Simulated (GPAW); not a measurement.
# MoS₂: how losses change with momentum transfer

MoS₂ (space group P6₃/mmc, No. 194); a = 3.169 Å and c = 12.324 Å. GPAW computed the loss function with LDA in the random-phase approximation, with local fields, on 12 × 12 × 3 k-points and with Lorentzian lines of 0.30 eV full width. Each curve belongs to one momentum that the fast electron hands over, and is widened by a Gaussian of 0.8 eV, much as a spectrometer would do.

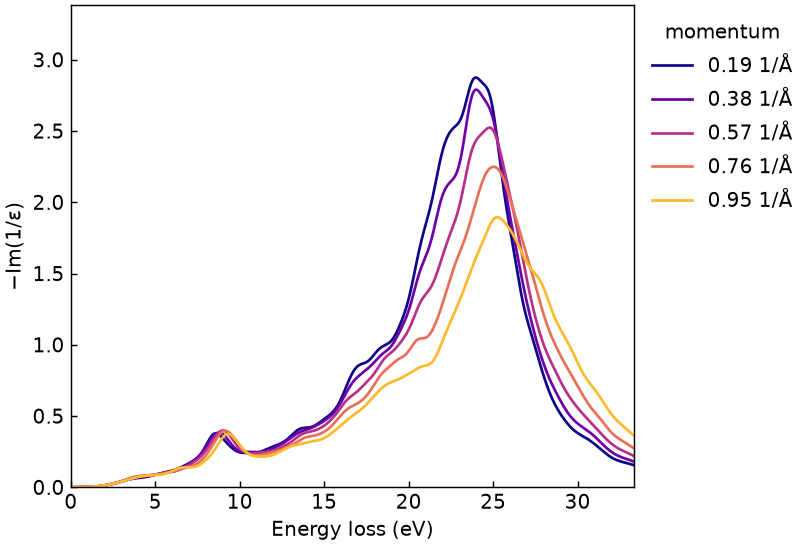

| momentum (1/Å) | highest point (eV) | its height |
| --- | --- | --- |
| 0.19 | 24.0 | 2.88 |
| 0.38 | 24.0 | 2.79 |
| 0.57 | 24.8 | 2.52 |
| 0.76 | 25.1 | 2.25 |
| 0.95 | 25.2 | 1.89 |

The highest point moves up with momentum, from 24.0 to 25.2 eV. Its height falls with each step. A lower peak shifts from 8.6 to 9.3 eV. All momenta lie at a right angle to the main axis.

Small ripples in the curves can come from the mesh.

Wall times in the study that this comes from, which may hold more runs than are used here (GPAW, LDA, MoS2, 6 atoms, cutoff 500 eV), all on 1 thread of Arm Neoverse V1, shared host:

| run | k-mesh | local-field cutoff | wall time |
| --- | --- | --- | --- |
| SCF | 9×9×2 | – | 47 s |
| states at fixed density | 12×12×3 | – | 13 min |
| loss spectrum | 12×12×3 | 50 eV | 14 min |

Each time is that of one step. Some steps read the files of earlier runs, which need not all be listed here.
